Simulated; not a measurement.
Single-point calculation, with input and output: Si₂H₆O₃

Si₂H₆O₃, computed with RKS r2SCAN50/ANO-RCC-VTZP.

Some settings of this run were made unusual or wrong on purpose. The geometry was changed on purpose from one at this level: PBE0-D4/def2-TZVP.

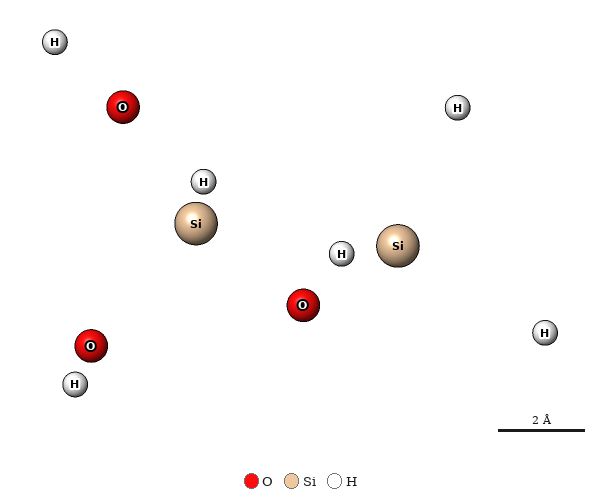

*The structure (ball-and-stick view, seen at a tilt). Sticks are drawn by distance; a stretched bond gets none, so the picture shows separate pieces.*

Input file:
```yaml
crystal:
  periodic: [false, false, false]
  atoms:
    - {symbol: O, position_ang: [-4.502150, 1.525121, 2.731087]}
    - {symbol: Si, position_ang: [-0.748811, 1.527379, 2.245573]}
    - {symbol: O, position_ang: [0.718829, -1.686333, 4.035208]}
    - {symbol: O, position_ang: [-0.827387, 1.202634, -1.321967]}
    - {symbol: Si, position_ang: [1.738125, -0.838593, -3.370762]}
    - {symbol: H, position_ang: [-5.291511, -0.671490, 1.570473]}
    - {symbol: H, position_ang: [-0.014789, 3.762664, 3.651300]}
    - {symbol: H, position_ang: [1.044449, -1.866864, 6.317665]}
    - {symbol: H, position_ang: [5.155763, -0.494867, -2.530081]}
    - {symbol: H, position_ang: [1.950525, 0.881267, -6.962908]}
    - {symbol: H, position_ang: [1.079251, -4.275235, -3.787071]}
basis:
  gaussian: {orbitals: ANO-RCC-VTZP, point_charges: [{charge: 2.00, position_ang: [5.660, -0.922, 0.399]}]}
hamiltonian: {xc: {name: r2SCAN50}}
scf: {lower_state_search: off}
output: {forces: true}
```

Machine: 4 threads of Arm Neoverse V2, 23 GiB of memory available, shared host.

Command:
```bash
dft run in.yaml --threads 4 --pin off --events-out ev --progress --plain --max-ram 10444MiB
```

The program's output:
```
Functional definition: r2SCAN50
  name "r2SCAN50"
  cite "Bursch, Neugebauer, Ehlert & Grimme, J. Chem. Phys. 156, 134105 (2022) doi:10.1063/5.0086040"
  cite "Furness, Kaplan, Ning, Perdew & Sun, J. Phys. Chem. Lett. 11, 8208 (2020) doi:10.1021/acs.jpclett.0c02405"
  cite "Furness, Kaplan, Ning, Perdew & Sun, J. Phys. Chem. Lett. 11, 9248 (2020) doi:10.1021/acs.jpclett.0c03077"
  parent r2scan
  parameter a = 0.5
  parameter k0 = 0.174
  parameter k1 = 0.065
  parameter a1 = 4.9479
  exchange = (1 - a)*r2scan_x(k0 = k0, k1 = k1, a1 = a1) + a*exact_x
  correlation = r2scan_c
these checks for a lower state are left out or cut short: stability, starts, cluster_reference, orbital_swaps, neighbouring_geometries, increment
1877 factors; their error is unknown
mean field evaluation 1: about -21893.0322 eV, gradient 1.4e2 eV
mean field evaluation 2: about -20047.1633 eV, gradient 3.9e2 eV
mean field evaluation 4: about -21801.3575 eV, gradient 1.7e2 eV
mean field evaluation 8: about -21972.4529 eV, gradient 1.3e1 eV
mean field evaluation 16: about -21978.4064 eV, gradient 7.5e-1 eV
mean field -21978.80684560 eV, -807.7062538054 hartree, gradient 2.2e-6 eV, S^2 0.000000; 0 other end points of the search recorded, 0 dependent functions left out
the calculation of the forces begins
reference -21978.80688100 eV, -807.7062551062 hartree; 29, 29 occupied and 213, 213 virtual orbitals, 1877 factors
Total energy: -21978.80688100 eV, -807.7062551062 hartree
Relativity: scalar
Atom 0 at    -4.502150     1.525121     2.731087 Å, force     0.155000    -0.666794    -0.410259 eV/Å
Atom 1 at    -0.748811     1.527379     2.245573 Å, force     0.178844     1.783693     1.450550 eV/Å
Atom 2 at     0.718829    -1.686333     4.035208 Å, force     0.278599     0.283622     1.381928 eV/Å
Atom 3 at    -0.827387     1.202634    -1.321967 Å, force     0.331023    -0.153328     0.155012 eV/Å
Atom 4 at     1.738125    -0.838593    -3.370762 Å, force    -0.027315    -0.839931    -0.568415 eV/Å
Atom 5 at    -5.291511    -0.671490     1.570473 Å, force     0.246819     0.663842     0.368528 eV/Å
Atom 6 at    -0.014789     3.762664     3.651300 Å, force    -0.691887    -2.130455    -1.364401 eV/Å
Atom 7 at     1.044449    -1.866864     6.317665 Å, force    -0.287850     0.174552    -1.798240 eV/Å
Atom 8 at     5.155763    -0.494867    -2.530081 Å, force    -0.169308    -0.531507     3.165804 eV/Å
Atom 9 at     1.950525     0.881267    -6.962908 Å, force    -0.015631    -0.242088     0.512160 eV/Å
Atom 10 at     1.079251    -4.275235    -3.787071 Å, force     0.301127     1.337014     0.186613 eV/Å
Dipole moment:    -4.453450     1.392008     0.143771 e Å
Checks for a lower state left out: stability, starts, cluster_reference, orbital_swaps, neighbouring_geometries, increment
```

Outcome:

| quantity | value |
| --- | --- |
| outcome | converged |
| total energy | −21978.8069 eV |
| largest force (length of the vector) | 3.215 eV/Å |
| dipole moment | 22.42 D |
| wall time | 50 s (CPU time 3.2 min) |
| peak memory | 1.3 GiB |

What went wrong:

The input was spoiled on purpose: apart. The run converged all the same; its numbers are those of the faulty input and shouldn't be used.
